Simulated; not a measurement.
**Run report: H2, geometry relaxation**

- system: H2
- method: RKS PBE0-D4/def2-TZVP

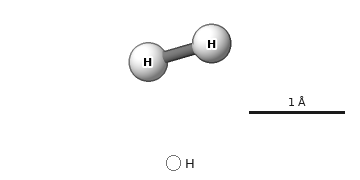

Fig. 1: The input geometry (ball-and-stick view, seen at a tilt).

## Input file
```yaml
crystal:
  periodic: [false, false, false]
  atoms:
    - {symbol: H, position_ang: [1.038089, 0.260233, -1.876761]}
    - {symbol: H, position_ang: [0.700126, -0.408437, -1.942014]}
basis:
  gaussian: {orbitals: def2-TZVP}
hamiltonian: {xc: pbe0, dispersion: d4}
relax: {f_tol: 0.005, max_steps: 200}
```

Run as:
```bash
dft run in.yaml --threads 8 --pin off --events-out ev --progress --plain --max-ram 19148MiB
```

## Output
```
Functional definition: PBE0
  name "PBE0"
  cite "Adamo & Barone, J. Chem. Phys. 110, 6158 (1999) doi:10.1063/1.478522"
  cite "Perdew, Burke & Ernzerhof, Phys. Rev. Lett. 77, 3865 (1996) doi:10.1103/PhysRevLett.77.3865"
  parent pbe
  parameter a = 0.25
  parameter kappa = 0.804
  parameter beta = 0.06672455060314922
  exchange = (1 - a)*pbe_x(kappa = kappa, mu = beta*pi^2/3) + a*exact_x
  correlation = pbe_c(beta = beta)
88 factors; their error is unknown
mean field evaluation 1: about -31.7054 eV, gradient 5.0e0 eV
mean field evaluation 2: about -31.7882 eV, gradient 7.2e-1 eV
mean field evaluation 4: about -31.7880 eV, gradient 5.9e-2 eV
mean field evaluation 8: about -31.7880 eV, gradient 1.7e-5 eV
mean field -31.78802036 eV, -1.1681882015 hartree, gradient 1.7e-5 eV, S^2 0.000000; 0 other end points of the search recorded, 0 dependent functions left out
the calculation of the forces begins
reference -31.78803626 eV, -1.1681887859 hartree; 1, 1 occupied and 11, 11 virtual orbitals, 88 factors
relax step   1: F+E_penalty+E_count = -31.78962911 eV  Δ(F+E_penalty+E_count) = +0.000e0 eV  max|allowed force component| = 1.873e-1 eV/Å  Δτ_max = 0.0000 Å  (15 SCF iters, accepted)
these checks for a lower state are left out or cut short: starts, cluster_reference, orbital_swaps, neighbouring_geometries, increment
88 factors; their error is unknown
mean field evaluation 16: about -31.7887 eV, gradient 8.2e-6 eV
mean field -31.78865261 eV, -1.1682114363 hartree, gradient 8.2e-6 eV, S^2 0.000000; 0 other end points of the search recorded, 0 dependent functions left out
the calculation of the forces begins
reference -31.78866847 eV, -1.1682120192 hartree; 1, 1 occupied and 11, 11 virtual orbitals, 88 factors
relax step   2: F+E_penalty+E_count = -31.79025918 eV  Δ(F+E_penalty+E_count) = -6.301e-4 eV  max|allowed force component| = 2.647e-3 eV/Å  Δτ_max = 0.0029 Å  (18 SCF iters, accepted)
88 factors; their error is unknown
mean field -31.78865261 eV, -1.1682114363 hartree, gradient 8.1e-6 eV, S^2 0.000000; 1 other end points of the search recorded, 0 dependent functions left out
the calculation of the forces begins
reference -31.78866847 eV, -1.1682120192 hartree; 1, 1 occupied and 11, 11 virtual orbitals, 88 factors
Total energy: -31.79027504 eV, -1.1682710595 hartree
Atom 0 at     1.036772     0.257627    -1.877015 Å, force    -0.001338    -0.002647    -0.000258 eV/Å
Atom 1 at     0.701443    -0.405831    -1.941760 Å, force     0.001338     0.002647     0.000258 eV/Å
Dipole moment:    -0.000000    -0.000000     0.000000 e Å
```

## Trajectory as extended XYZ (Å, eV, eV/Å), 2 frames, from step=1 to step=2
```
2
Properties=species:S:1:pos:R:3:forces:R:3 step=1 energy=-31.78963
H     1.0381    0.2602   -1.8768   -0.0947  -0.1873  -0.0183
H     0.7001   -0.4084   -1.9420    0.0947   0.1873   0.0183
2
Properties=species:S:1:pos:R:3:forces:R:3 step=2 energy=-31.79026
H     1.0368    0.2576   -1.8770   -0.0013  -0.0026  -0.0003
H     0.7014   -0.4058   -1.9418    0.0013   0.0026   0.0003
```

## Key numbers

| quantity | value |
| --- | --- |
| outcome | converged |
| total energy | −31.7903 eV |
| mean-field energy | −31.7887 eV |
| dispersion energy | −0.0016 eV |
| SCF solution under orbital rotations | stable |
| largest force (length of the vector) at the end | 0.003 eV/Å |
| dipole moment | 0.00 D |
| hardware | 8 threads of Arm Neoverse V1, 23 GiB of memory available, shared host |
| peak memory | 0.5 GiB |

Timing: the PBE0-D4/def2-TZVP relaxation behind this (2 atoms in its input) took 0.15 s of wall time on 8 threads of Arm Neoverse V1. The machine was shared with other jobs. The program was a development build.
